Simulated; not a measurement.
# La₂O₃: electron bands by PBEsol, PBE+U and PBE

La₂O₃ (space group P3̄m1, No. 164), a = 3.931 Å and c = 6.112 Å. The same cell and path were run with PBEsol, PBE+U and PBE. Each set has its zero at its own valence-band top.

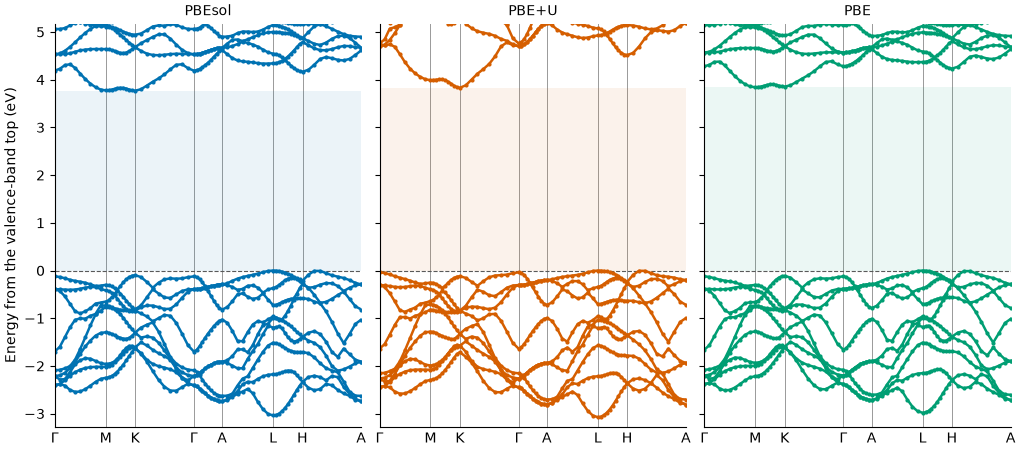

| functional | gap on the path (eV) | smallest vertical gap (eV) | valence top | conduction bottom |
| --- | --- | --- | --- | --- |
| PBEsol | 3.77 | 3.87 | L | K |
| PBE+U | 3.83 | 3.95 | L | K |
| PBE | 3.84 | 3.97 | L | M |

PBE gives the widest gap on this path, 3.84 eV, and PBEsol the narrowest, 3.77 eV: 0.07 eV apart. The place of a band edge changes with the functional, as the table shows.

Values given without a source come from calculations.

Run times and hardware (SCF, bands and DOS, La2O3, 5 atoms, k-mesh 6×6×4, cutoff 420 eV, dense mesh 12×12×8), all on 4 threads of Arm Neoverse N1, shared host:

| level | wall time |
| --- | --- |
| PBE | 11 s |
| PBE+U | 14 s |
| PBEsol | 11 s |
